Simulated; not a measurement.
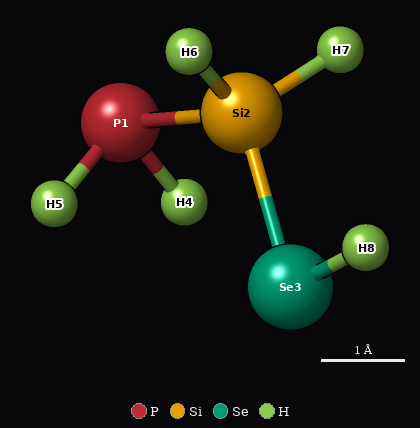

*The structure (ball-and-stick view, seen at a tilt; atoms are numbered from 1 in the order of the input).*

Bond lengths as drawn: H–P 1.42 Å, H–Se 1.47 Å, H–Si 1.49 Å, P–Si 2.25 Å and Se–Si 2.28 Å.

SiPH₅Se: single-point calculation

The run: single-point calculation of SiPH₅Se, SMILES P[SiH2][SeH]. Method and program: RHF, ccsd_t/def2-SVP.

The geometry comes from this level: PBE0-D4/def2-TZVP.

What the program printed
```
Functional definition: HF
  name "HF"
  cite "Fock, Z. Phys. 61, 126 (1930) doi:10.1007/BF01340294"
  parent pbe
  exchange = exact_x
  correlation = 0
894 factors; integrals over basis functions are off by at most 1.2e-3 eV
mean field evaluation 1: about -82502.4786 eV, gradient 1.5e1 eV
mean field evaluation 2: about -82502.4903 eV, gradient 1.5e1 eV
mean field evaluation 4: about -82503.6766 eV, gradient 2.1e0 eV
mean field evaluation 8: about -82503.6964 eV, gradient 1.3e-1 eV
mean field evaluation 16: about -82503.6814 eV, gradient 4.4e-1 eV
mean field -82503.69656128 eV, -3031.9549256129 hartree, gradient 4.9e-6 eV, S^2 0.000000; 0 other end points of the search recorded, 0 dependent functions left out
19 core orbitals not correlated: weight in the atoms' cores, before any rotation towards them, 1.000 or more for the frozen orbitals, at most 0.000 for the correlated occupied ones
reference -82503.69656128 eV, -3031.9549256129 hartree; 15, 15 occupied and 59, 59 virtual orbitals, 894 factors
second order -12.54766429 eV of doubles, -0.00000000 eV of singles
cycle   1  -13.30516648 eV  change   -7.6e-1 eV  update   8.5e-2
cycle   2  -13.75811901 eV  change   -4.5e-1 eV  update   2.7e-2
cycle   3  -13.78402649 eV  change   -2.6e-2 eV  update   8.8e-3
cycle   4  -13.78169292 eV  change    2.3e-3 eV  update   2.5e-3
cycle   5  -13.78188721 eV  change   -1.9e-4 eV  update   8.1e-4
cycle   6  -13.78126670 eV  change    6.2e-4 eV  update   2.7e-4
cycle   7  -13.78122844 eV  change    3.8e-5 eV  update   8.9e-5
cycle   8  -13.78127884 eV  change   -5.0e-5 eV  update   2.8e-5
cycle   9  -13.78127440 eV  change    4.4e-6 eV  update   8.7e-6
perturbative correction -0.38280300 eV, -0.0140677508 hartree
Total energy: -82517.86063868 eV, -3032.4754458566 hartree
```

The run was set up as follows.

Input
```yaml
crystal:
  periodic: [false, false, false]
  atoms:
    - {symbol: P, position_ang: [-0.710643, 1.159703, -1.390381]}
    - {symbol: Si, position_ang: [0.664185, 0.105495, 0.040817]}
    - {symbol: Se, position_ang: [-0.522610, -1.391112, 1.289936]}
    - {symbol: H, position_ang: [-1.333496, -0.044310, -1.815551]}
    - {symbol: H, position_ang: [-1.688828, 1.422256, -0.394077]}
    - {symbol: H, position_ang: [1.308575, 1.122520, 0.910943]}
    - {symbol: H, position_ang: [1.720725, -0.585230, -0.742306]}
    - {symbol: H, position_ang: [0.654289, -1.846321, 2.044917]}
basis:
  gaussian: {orbitals: def2-SVP}
hamiltonian: {xc: {name: HF}}
correlation: {method: ccsd_t}
```

Launch command:
```bash
dft run in.yaml --threads 2 --pin off --events-out ev --progress --plain --max-ram 4352MiB
```

Summary

- outcome: converged
- total energy: −82517.8606 eV
- mean-field energy: −82503.6966 eV
- CCSD correlation: −13.7813 eV
- (T) correction: −0.3828 eV
- T1 diagnostic: 0.009
- SCF solution under orbital rotations: stable
- hardware: 2 threads of Arm Neoverse V1, 23 GiB of memory available, shared host
- wall time: 4.4 s (CPU time 8.4 s)
- peak memory: 0.28 GiB
